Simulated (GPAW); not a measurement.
## Core-hole calculation of the Cu K edge in CdCu2GeSe4 (I-42m)

Aim: the near-edge shape at the Cu K edge of CdCu2GeSe4 (I-42m), and what the core hole does to it.

Main program and level: GPAW 26.7.0; X-ray absorption from dipole matrix elements to empty bands, plane-wave PAW LDA.

**1. Set-up**

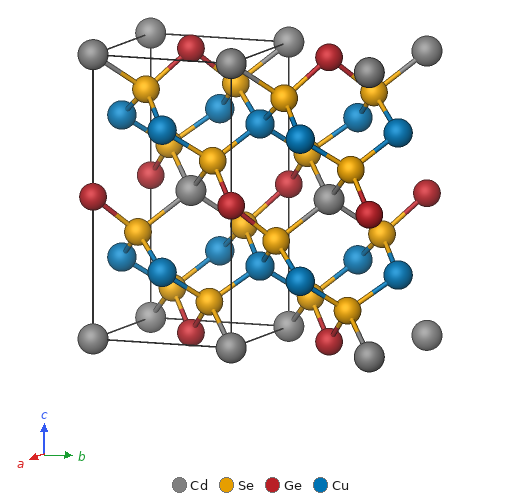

The starting structure, seen slightly off an axis (cadmium grey, selenium orange, germanium red, copper blue). 1×2×1 cells are drawn. This picture shows the conventional cell, with its axes. Bonds to atoms that aren't drawn are left out. Some periodic images of atoms are drawn too.

Structure file:

```cif
data_structure
_symmetry_space_group_name_H-M 'I-42m'
_symmetry_Int_Tables_number 121
_cell_length_a 5.7482
_cell_length_b 5.7482
_cell_length_c 11.0533
_cell_angle_alpha 90.000
_cell_angle_beta 90.000
_cell_angle_gamma 90.000
_cell_volume 365.22
loop_
_atom_site_label
_atom_site_type_symbol
_atom_site_symmetry_multiplicity
_atom_site_Wyckoff_symbol
_atom_site_fract_x
_atom_site_fract_y
_atom_site_fract_z
_atom_site_occupancy
Cd1 Cd 2 a 0.00000 0.00000 0.00000 1
Se1 Se 8 i 0.22950 0.77050 0.36630 1
Ge1 Ge 2 b 0.50000 0.50000 0.00000 1
Cu1 Cu 4 d 0.00000 0.50000 0.25000 1
```

**2. The field without a hole**

A plain self-consistent run shows whether there is a gap, which decides the set-up of the core-hole run.

Contents of scf.py:

```python
import numpy as np
from ase import Atoms
from ase.parallel import parprint, paropen
from gpaw import GPAW, PW, FermiDirac, Mixer, MixerDif, setup_paths
from gpaw.test import gen
setup_paths.insert(0, '.')
gen('Cu', name='nch1s', xcname='LDA', corehole=(1, 0, 0), write_xml=True)
from gpaw.mpi import world
world.barrier()

atoms = Atoms('CdSe4GeCu2',
    cell=[[-2.8741, 2.8741, 5.52665],
     [2.8741, -2.8741, 5.52665],
     [2.8741, 2.8741, -5.52665]],
    scaled_positions=[[0, 0, 0],
     [0.1368, 0.5958, 0],
     [0.8632, 0.8632, 0.459],
     [0.5958, 0.1368, 0],
     [0.4042, 0.4042, 0.541],
     [0.5, 0.5, 0],
     [0.75, 0.25, 0.5],
     [0.25, 0.75, 0.5]],
    pbc=True)
atoms.calc = calc = GPAW(legacy_gpaw=True, mode=PW(430), xc='LDA', setups={6: 'nch1s'},
    kpts={'size': (6, 6, 6), 'gamma': True}, occupations=FermiDirac(0.05),
    charge=0, mixer=Mixer(0.1, 5, 50), maxiter=150,
    convergence={'density': 0.0001}, txt='scf.txt')
energy = atoms.get_potential_energy() + calc.get_reference_energy()
ef = calc.get_fermi_level()
out = dict(energy=energy, fermi=ef, forces=atoms.get_forces().tolist())
parprint(f'all-electron energy {energy:.4f} eV, Fermi level {ef:.4f} eV')
ev = np.array([[calc.get_eigenvalues(k, s) for k in range(len(calc.get_ibz_k_points()))] for s in range(calc.get_number_of_spins())])
out['homo'], out['lumo'], out['counts'] = ev[ev < ef].max(), ev[ev > ef].min(), sorted(set((ev < ef).sum((0, 2)).tolist()))
out['filled'] = (ev[:, 0] < ef).sum(1).tolist()
import json
with paropen('out.json', 'w') as f:
    json.dump(out, f)
```

The run is started by

```console
OMP_NUM_THREADS=1 mpirun -n 4 gpaw python scf.py
```

Numbers of over 12 decimals in the logs are rounded to 6 here.

Output:

```text
Input parameters:
  convergence: {density: 0.0001}
  kpts: {gamma: True,
         size: (6, 6, 6)}
  maxiter: 150
  mixer: {backend: pulay,
          beta: 0.1,
          method: separate,
          nmaxold: 5,
          weight: 50}
  mode: {ecut: 430.0,
         name: pw}
  occupations: {fixmagmom: False,
                name: fermi-dirac,
                width: 0.05}
  setups: {6: nch1s}

Initialize ...

[... PAW data sets ...]

Reference energy: -563024.673028  # eV

Spin-paired calculation

[... convergence settings ...]
Symmetries present (total): 4
  [... symmetry matrices ...]

216 k-points: 6 x 6 x 6 Monkhorst-Pack grid + [1/12,1/12,1/12]
36 k-points in the irreducible part of the Brillouin zone
       k-points in crystal coordinates                weights
   0:     0.00000000    0.00000000    0.00000000          1/216
   1:     0.16666667   -0.16666667    0.00000000          4/216
   2:     0.16666667   -0.16666667    0.16666667          4/216
   3:     0.16666667    0.00000000    0.00000000          8/216
   4:     0.16666667    0.16666667   -0.16666667          2/216
   5:     0.33333333   -0.33333333   -0.16666667          4/216
   6:     0.33333333   -0.33333333    0.00000000          4/216
   7:     0.33333333   -0.33333333    0.16666667          4/216
   8:     0.33333333   -0.33333333    0.33333333          4/216
   9:     0.33333333   -0.16666667   -0.16666667          8/216
          ...
  35:     0.50000000    0.50000000    0.50000000          1/216

Wave functions: Plane wave expansion
  Cutoff energy: 430.000 eV
  Number of coefficients (min, max): 3682, 3714
  Pulay-stress correction: 0.000000 eV/Ang^3 (de/decut=0.000000)
  Using FFTW library
  Wavefunction extrapolation:
    Improved wavefunction reuse through dual PAW basis

Occupation numbers: Fermi-Dirac:
  width: 0.0500  # eV

Eigensolver
   Davidson(niter=2)

Densities:
  Coarse grid: 35*35*35 grid
  Fine grid: 70*70*70 grid
  Total Charge: 0.000000

Density mixing:
  Method: separate
  Backend: pulay
  Linear mixing parameter: 0.1
  old densities: 5
  Width of damping distribution: 1.1
  Damping of long wavelength oscillations: 50

[... Hamiltonian set-up ...]
Number of atoms: 8
Number of atomic orbitals: 47
Number of bands in calculation: 42
Number of valence electrons: 62
Bands to converge: occupied

... initialized

Initializing position-dependent things.

Density initialized from atomic densities
Creating initial wave functions:
  42 bands from LCAO basis set

               Se

           Ge
         Se
             Cu
              Se
                  Cu
                Se

           Cd

Atomic positions and initial magnetic moments

Positions:
   0 Cd     0.000000    0.000000    0.000000    ( 0.0000,  0.0000,  0.0000)
   1 Se     1.319212   -1.319212    4.048824    ( 0.0000,  0.0000,  0.0000)
   2 Se     1.319212    1.319212    7.004476    ( 0.0000,  0.0000,  0.0000)
   3 Se    -1.319212    1.319212    4.048824    ( 0.0000,  0.0000,  0.0000)
   4 Se     1.554888    1.554888    1.477826    ( 0.0000,  0.0000,  0.0000)
   5 Ge     0.000000    0.000000    5.526650    ( 0.0000,  0.0000,  0.0000)
   6 Cu     0.000000    2.874100    2.763325    ( 0.0000,  0.0000,  0.0000)
   7 Cu     2.874100    0.000000    2.763325    ( 0.0000,  0.0000,  0.0000)

Unit cell:
           periodic     x           y           z      points  spacing
  1. axis:    yes   -2.874100    2.874100    5.526650    35     0.1457
  2. axis:    yes    2.874100   -2.874100    5.526650    35     0.1457
  3. axis:    yes    2.874100    2.874100   -5.526650    35     0.1161

  Lengths:   6.860376   6.860376   6.860376
  Angles:  130.464376 130.464376  72.665467

Effective grid spacing dv^(1/3) = 0.1621

iter:   1   -36.681972
iter:   2   -35.747025   -1.54  -1.25
iter:   3   -35.284624   -1.47  -1.30
iter:   4   -35.108971   -2.10  -1.42
iter:   5   -35.082013   -2.52  -1.64
iter:   6   -35.051504   -2.52  -1.94
iter:   7   -35.046652   -2.97  -2.42
iter:   8   -35.043589c  -3.69  -2.66
iter:   9   -35.042769c  -4.21  -2.72
iter:  10   -35.042722c  -5.39  -3.32
iter:  11   -35.042701c  -6.35  -3.39
iter:  12   -35.042681c  -5.91  -3.49
iter:  13   -35.042680c  -6.50  -3.65
iter:  14   -35.042677c  -6.88  -3.72
iter:  15   -35.042676c  -7.53c -3.84
iter:  16   -35.042675c  -7.58c -3.96
iter:  17   -35.042674c  -7.09  -4.22c
iter:  18   -35.042674c  -7.99c -4.78c

Converged after 18 iterations.

Dipole moment: (0.000000, -0.000000, -0.000000) |e|*Ang

Energy contributions relative to reference atoms: (reference = -563024.673028)

Kinetic:        +37.006373
Potential:      -37.313409
External:        +0.000000
XC:             -34.872397
Entropy (-ST):   -0.001737
Local:           +0.137629
SIC:             +0.000000
--------------------------
Free energy:    -35.043542
Extrapolated:   -35.042674

Showing only first 2 kpts
 Kpt  Band  Eigenvalues  Occupancy
  0    29      4.97310    1.66690
  0    30      4.98248    1.61150
  0    31      4.98248    1.61150
  0    32      6.70106    0.00000

  1    29      4.53392    1.99994
  1    30      4.89954    1.91224
  1    31      5.88247    0.00000
  1    32      7.23433    0.00000

Fermi level: 5.05361

No gap
No difference between direct/indirect transitions

Forces in eV/Ang:
  0 Cd    0.00000    0.00000    0.00000
  1 Se    0.24085   -0.24085   -0.36620
  2 Se    0.24085    0.24085    0.36620
  3 Se   -0.24085    0.24085   -0.36620
  4 Se   -0.24085   -0.24085    0.36620
  5 Ge    0.00000    0.00000    0.00000
  6 Cu    0.00000    0.00000    0.00000
  7 Cu    0.00000    0.00000    0.00000
Scalar-relativistic atomic LDA calculation for Cu (Copper, Z=29)
Core hole in 1s state (1s occupation: 2.0)
600 radial gridpoints.
|------------------------------------------------|
|------------------------------------------------|
[... the atom generator's iteration count ...]

Energy contributions:
-------------------------
Kinetic:    +1675.285700
XC:           -64.895881
Potential:  -3262.312180
-------------------------
Total:      -1651.922361

state      eigenvalue         ekin         rmax
-----------------------------------------------
1s^2.0 :  -324.467727   418.664247        0.034
2s^2.0 :   -38.956231    78.634526        0.197
2p^6.0 :   -33.679353    76.825479        0.158
3s^2.0 :    -4.193271    17.288793        0.614
3p^6.0 :    -2.647366    15.189343        0.619
3d^10.0:    -0.195673     9.285239        0.600
4s^1.0 :    -0.178486     1.169252        2.257
4p^0.0 :    -0.028757     0.396770        3.504
-----------------------------------------------
(units: Bohr and Hartree)

Generating PAW setup
Kinetic energy of the core from tauc = 1596.294566
Cutoffs:
rc(s)=2.200
rc(p)=2.200
rc(d)=2.000
rc(vbar)=1.800
rc(comp)=2.000
rc(nct)=2.200

Kinetic energy of the core states: 1581.264061
Charge: 0.0
Core electrons: 18.0
Valence electrons: 11.0
Pseudo-core charge: 0.387458
Shape function alpha=2.500
Pseudo-electron charge 4.216968
state    eigenvalue         norm
--------------------------------
4s(1) :    -0.178486     1.057125
*s    :     0.821514
4p(0) :    -0.028757     1.001617
*p    :     0.971243
3d(10):    -0.195673     0.277238
*d    :     0.804327
--------------------------------

Diagonalizing with gridspacing h=0.050

state   all-electron     PAW
-------------------------------
4s:      -0.178486    -0.178572
4p:      -0.028757    -0.028678
3d:      -0.195673    -0.196155
*f:                    0.071609
-------------------------------
all-electron energy -563059.7157 eV, Fermi level 5.0536 eV
```

It took 53 s on 4 MPI ranks of Arm Neoverse V2, shared host; peak memory 0.28 GiB; 3.5 min of CPU time.

The mesh shows no gap, so the system is treated as a metal and the core electron is put at the Fermi level (neutral cell).

**3. Spectrum without a core hole, Cu atom 7**

Without a hole the spectrum is the empty density of states of the right symmetry on the absorber, weighted by matrix elements. It needs only the small cell and serves as the baseline. The data set with a hole of occupation 0 only carries the core orbital.

The absorber has 4 Se at 2.41 Å (tetrahedral, site symmetry -4).

Contents of xas.py:

```python
import numpy as np
from ase import Atoms
from ase.parallel import parprint, paropen
from gpaw import GPAW, PW, FermiDirac, Mixer, MixerDif, setup_paths
from gpaw.test import gen
setup_paths.insert(0, '.')
gen('Cu', name='nch1s', xcname='LDA', corehole=(1, 0, 0), write_xml=True)
from gpaw.mpi import world
world.barrier()

atoms = Atoms('CdSe4GeCu2',
    cell=[[-2.8741, 2.8741, 5.52665],
     [2.8741, -2.8741, 5.52665],
     [2.8741, 2.8741, -5.52665]],
    scaled_positions=[[0, 0, 0],
     [0.1368, 0.5958, 0],
     [0.8632, 0.8632, 0.459],
     [0.5958, 0.1368, 0],
     [0.4042, 0.4042, 0.541],
     [0.5, 0.5, 0],
     [0.75, 0.25, 0.5],
     [0.25, 0.75, 0.5]],
    pbc=True)
atoms.calc = calc = GPAW(legacy_gpaw=True, mode=PW(430), xc='LDA', setups={6: 'nch1s'},
    kpts={'size': (8, 8, 8), 'gamma': True}, occupations=FermiDirac(0.1),
    charge=0, mixer=Mixer(0.1, 5, 50), maxiter=150,
    convergence={'density': 0.0001}, txt='scf.txt')
energy = atoms.get_potential_energy() + calc.get_reference_energy()
ef = calc.get_fermi_level()
out = dict(energy=energy, fermi=ef, forces=atoms.get_forces().tolist())
parprint(f'all-electron energy {energy:.4f} eV, Fermi level {ef:.4f} eV')
ev = np.array([[calc.get_eigenvalues(k, s) for k in range(len(calc.get_ibz_k_points()))] for s in range(calc.get_number_of_spins())])
out['homo'], out['lumo'], out['counts'] = ev[ev < ef].max(), ev[ev > ef].min(), sorted(set((ev < ef).sum((0, 2)).tolist()))
out['filled'] = (ev[:, 0] < ef).sum(1).tolist()

from ase.units import Ha
from gpaw.xas import dipole_matrix_elements
nb = int(calc.get_number_of_electrons() / 2) + 111
top, nb = nb, nb + 8 + nb // 12
nscf = calc.fixed_density(kpts={'size': (6, 6, 6), 'gamma': True}, nbands=nb,
    convergence={'bands': top, 'eigenstates': 1e-5}, maxiter=60, txt='nscf.txt')
cell = atoms.cell.array
ops = [cell.T @ U.T @ np.linalg.inv(cell.T) for U in nscf.wfs.kd.symmetry.op_scc]
E = np.arange(-25, 34, 0.1)
fwhm = np.interp(E, [4, 25], [1.55, 3.5])
Y, X, zero, highest = 0, 0, 1e9, 1e9
for spin in range(nscf.get_number_of_spins()):
    wfs = nscf.wfs
    A = dipole_matrix_elements(wfs.setups[6])
    eps = np.zeros((wfs.kd.nibzkpts, nb))
    d = np.zeros((3, A.shape[1], wfs.kd.nibzkpts, nb), complex)
    for kpt in wfs.kpt_u:
        if kpt.s == spin and 6 in kpt.P_ani:
            eps[kpt.k] = kpt.eps_n * Ha
            d[:, :, kpt.k] = (kpt.weight * wfs.nspins / 2) ** 0.5 * np.inner(A, kpt.P_ani[6])
    world.sum(eps)
    world.sum(d)
    T = np.einsum('amkn,bmkn->abkn', d, d.conj()).real
    T = sum(np.einsum('ai,ijkn,bj->abkn', R, T, R) for R in ops) / len(ops)
    empty = eps > ef
    zero, highest = min(zero, eps[empty].min()), min(highest, eps[:, top - 1].min())
    lines = [(eps, T, empty)] if spin == 0 else lines + [(eps, T, empty)]
for eps, T, empty in lines:
    f = np.einsum('aakn->akn', T).reshape(3, -1)
    x = eps.ravel() - zero
    w = np.interp(x, E, fwhm) / 2.35482
    g = np.exp(-0.5 * ((E[:, None] - x) / w) ** 2) / (w * (2 * np.pi) ** 0.5)
    Y = Y + (f * empty.ravel()) @ g.T
    X = X + (f * ~empty.ravel()) @ g.T
out.update(E=E.round(2).tolist(), xas=Y.tolist(), xes=X.tolist(), zero=zero, valid=highest - zero, nk=len(eps), nb=nb)
for i in range(0, len(E), 10):
    parprint(f'{E[i]:7.2f}', *(f'{v:10.3e}' for v in Y[:, i]))
import json
with paropen('out.json', 'w') as f:
    json.dump(out, f)
```

The run is started by

```console
OMP_NUM_THREADS=1 mpirun -n 4 gpaw python xas.py
```

Output:

```text
Input parameters:
  convergence: {density: 0.0001}
  kpts: {gamma: True,
         size: (8, 8, 8)}
  maxiter: 150
  mixer: {backend: pulay,
          beta: 0.1,
          method: separate,
          nmaxold: 5,
          weight: 50}
  mode: {ecut: 430.0,
         name: pw}
  occupations: {fixmagmom: False,
                name: fermi-dirac,
                width: 0.1}
  setups: {6: nch1s}

Initialize ...

[...]
*d    :     0.804327
--------------------------------

Diagonalizing with gridspacing h=0.050

state   all-electron     PAW
-------------------------------
4s:      -0.178486    -0.178572
4p:      -0.028757    -0.028678
3d:      -0.195673    -0.196155
*f:                    0.071609
-------------------------------
all-electron energy -563059.7151 eV, Fermi level 5.2373 eV
[...]
32.00  1.851e-07  1.851e-07  1.817e-07
  33.00  1.873e-07  1.873e-07  1.803e-07
[key lines of the parts left out:]
Converged after 16 iterations.
Dipole moment: (0.000000, -0.000000, -0.000000) |e|*Ang
Free energy:    -35.045717
Fermi level: 5.23733
```

Elapsed: 3.7 min, on 4 MPI ranks; peak memory 0.53 GiB.

The Cu K spectrum, Cu atom 7, no core hole (energy from the lowest empty level; intensity scaled to a mean of 1 over the first 20 eV; polarised curves are means over the symmetry-equivalent atoms):

| E (eV) | isotropic | ε ⊥ c | ε ∥ c |
| --- | --- | --- | --- |
| -2.0 | 0.00 | 0.00 | 0.00 |
| -0.5 | 0.01 | 0.01 | 0.00 |
| 1.0 | 0.11 | 0.13 | 0.06 |
| 2.5 | 0.35 | 0.37 | 0.31 |
| 4.0 | 0.56 | 0.44 | 0.79 |
| 5.5 | 0.96 | 0.87 | 1.16 |
| 7.0 | 1.34 | 1.38 | 1.25 |
| 8.5 | 1.15 | 1.22 | 1.02 |
| 10.0 | 1.04 | 1.04 | 1.05 |
| 11.5 | 1.18 | 1.21 | 1.12 |
| 13.0 | 1.57 | 1.56 | 1.58 |
| 14.5 | 1.39 | 1.38 | 1.41 |
| 16.0 | 1.17 | 1.18 | 1.16 |
| 17.5 | 1.15 | 1.17 | 1.12 |
| 19.0 | 1.13 | 1.13 | 1.12 |
| 20.5 | 1.06 | 1.06 | 1.07 |
| 22.0 | 1.02 | 1.02 | 1.01 |
| 23.5 | 1.02 | 1.03 | 1.01 |
| 25.0 | 1.05 | 1.05 | 1.04 |
| 26.5 | 1.08 | 1.08 | 1.09 |
| 28.0 | 1.12 | 1.12 | 1.14 |
| 29.5 | 1.14 | 1.13 | 1.15 |
| 31.0 | 1.11 | 1.11 | 1.11 |

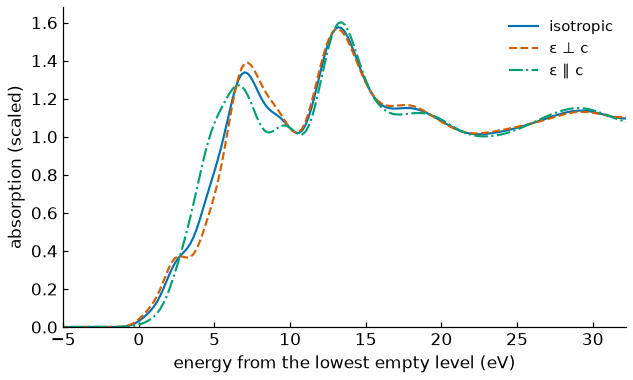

The Cu K edge, Cu atom 7, no core hole: main maxima at 7.0, 13.2 and 29.2 eV.

Main maxima below 30 eV (height): 7.0 eV (1.34), 13.2 eV (1.58) and 29.2 eV (1.14). A K edge sees empty p states on the absorber.

The same matrix elements for filled bands give the Cu K emission of Cu atom 7 (ground-state approximation; energy from the lowest empty level, largest value 1):

| E (eV) | emission |
| --- | --- |
| -24.0 | 0.00 |
| -22.5 | 0.00 |
| -21.0 | 0.00 |
| -19.5 | 0.00 |
| -18.0 | 0.00 |
| -16.5 | 0.00 |
| -15.0 | 0.06 |
| -13.5 | 0.16 |
| -12.0 | 0.01 |
| -10.5 | 0.01 |
| -9.0 | 0.06 |
| -7.5 | 0.02 |
| -6.0 | 0.17 |
| -4.5 | 0.85 |
| -3.0 | 0.60 |
| -1.5 | 0.82 |
| 0.0 | 0.19 |
| 1.5 | 0.00 |
| 3.0 | 0.00 |

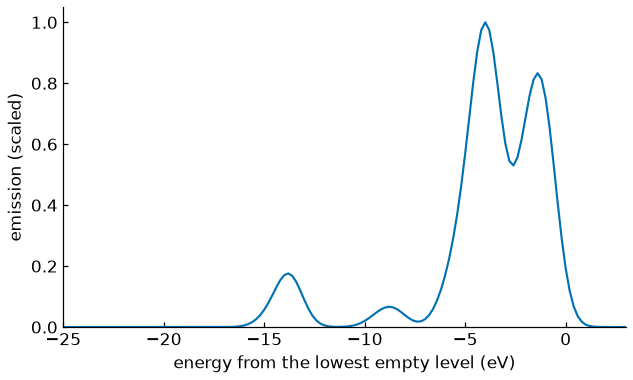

X-ray emission from the filled bands.

Emission maxima: -13.8 eV (0.18), -4.0 eV (1.00) and -1.4 eV (0.83).

**4. Reference energy of the supercell**

The photon energy needs a difference of total energies, so the cell and mesh of the coming hole run are first run without a hole.

scf.py, as its differences from that of step 2:

```diff
@@ -10,17 +10,25 @@
 
-atoms = Atoms('CdSe4GeCu2',
+atoms = Atoms('Cd2Se8Ge2Cu4',
     cell=[[-2.8741, 2.8741, 5.52665],
      [2.8741, -2.8741, 5.52665],
-     [2.8741, 2.8741, -5.52665]],
+     [5.7482, 5.7482, 0]],
     scaled_positions=[[0, 0, 0],
+     [0.5, 0.5, 0.5],
      [0.1368, 0.5958, 0],
-     [0.8632, 0.8632, 0.459],
+     [0.6368, 0.0958, 0.5],
+     [0.6337, 0.6337, 0.2295],
+     [0.1337, 0.1337, 0.7295],
      [0.5958, 0.1368, 0],
-     [0.4042, 0.4042, 0.541],
+     [0.0958, 0.6368, 0.5],
+     [0.1337, 0.1337, 0.2705],
+     [0.6337, 0.6337, 0.7705],
      [0.5, 0.5, 0],
-     [0.75, 0.25, 0.5],
-     [0.25, 0.75, 0.5]],
+     [0, 0, 0.5],
+     [0.5, 0, 0.25],
+     [0, 0.5, 0.75],
+     [0, 0.5, 0.25],
+     [0.5, 0, 0.75]],
     pbc=True)
-atoms.calc = calc = GPAW(legacy_gpaw=True, mode=PW(430), xc='LDA', setups={6: 'nch1s'},
-    kpts={'size': (6, 6, 6), 'gamma': True}, occupations=FermiDirac(0.05),
+atoms.calc = calc = GPAW(legacy_gpaw=True, mode=PW(430), xc='LDA', setups={12: 'nch1s'},
+    kpts={'size': (4, 4, 3), 'gamma': True}, occupations=FermiDirac(0.1),
     charge=0, mixer=Mixer(0.1, 5, 50), maxiter=150,
```

The run is started by

```console
OMP_NUM_THREADS=1 mpirun -n 4 gpaw python scf.py
```

Output:

```text
Input parameters:
  convergence: {density: 0.0001}
  kpts: {gamma: True,
         size: (4, 4, 3)}
  maxiter: 150
  mixer: {backend: pulay,
          beta: 0.1,
          method: separate,
          nmaxold: 5,
          weight: 50}
  mode: {ecut: 430.0,
         name: pw}
  occupations: {fixmagmom: False,
                name: fermi-dirac,
                width: 0.1}
  setups: {12: nch1s}

Initialize ...

[...]
*s    :     0.821514
4p(0) :    -0.028757     1.001617
*p    :     0.971243
3d(10):    -0.195673     0.277238
*d    :     0.804327
--------------------------------

Diagonalizing with gridspacing h=0.050

state   all-electron     PAW
-------------------------------
4s:      -0.178486    -0.178572
4p:      -0.028757    -0.028678
3d:      -0.195673    -0.196155
*f:                    0.071609
-------------------------------
all-electron energy -1126119.4145 eV, Fermi level 5.1563 eV
[key lines of the parts left out:]
Converged after 17 iterations.
Dipole moment: (0.000000, -0.000000, -30.125738) |e|*Ang
Free energy:    -70.081066
Fermi level: 5.15626
```

Elapsed: 1.9 min, on 4 MPI ranks; peak memory 0.41 GiB.

Reference energy: -1126119.414 eV with the cores included.

(Part 1 of 3 ends here.)

[Banner, clock and machine lines of the logs are left out without a mark of their own.]

[Logs are printed without paths, hosts, clocks, repeated set-up lines and the standing remarks that a program may print on its own settings, such as how far it seeks lower states.]

[Hosts, paths, dates, database ids (printed as entryN), source tags and the programs' standing remarks are cut or masked in the printed files.]

[Lists of maxima count a maximum above −3 eV only where it reaches 4 % of the highest in the window and stands out from its surroundings by 2 % of it (1.5 % where it reaches 55 %); shoulders and weaker maxima are passed over, and of the rest the first, up to two pre-edge ones and the few strongest are named.]
